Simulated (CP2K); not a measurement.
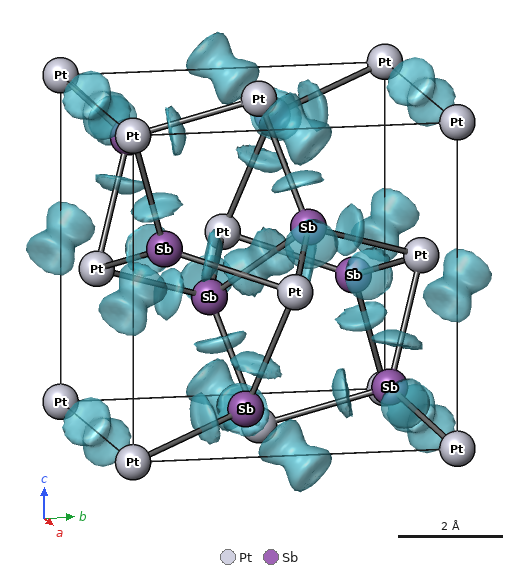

The picture shows: Sb$_{2}$Pt. Isosurface of the electron localisation function at 0.8 (cyan), seen slightly off an axis. Core shells and regions of very low density are left out. Sticks mark near contacts.

Space group Pa-3; computed pressure about 8 GPa in this cell.

The calculation used Kohn-Sham DFT of a periodic cell, PBE, GTH-PBE with UZH-TZVP basis (CP2K).

Core electrons are replaced by pseudopotentials, and the valence fields are smoothed inside the atomic spheres.

What do the ELF domains correspond to?

Answer. The ELF exceeds this value in four regions between bonded Sb–Sb atoms (shared pairs) and 24 lobes of the valence shell of Sb pointing towards Pt (polar bonds), counted in one cell of 12 atoms. Regions shared between cells count once.

Values along the shortest contacts:
Sb–Pt (2.67 Å): the ELF is about 0.55 at the midpoint. Sb–Sb (2.78 Å): the ELF peaks at about 0.90 between the atoms: localised, covalent bonding.

The PBE single point behind this (12 atoms in its input) needed 12 s of wall time on 8 MPI ranks of AMD EPYC 9R45 (Zen 5). The command was `OMP_NUM_THREADS=1 mpirun -n 8 cp2k.psmp -i sb2pt_scf.inp -o sb2pt_scf.out`. The host was shared with other jobs, which can slow a run.
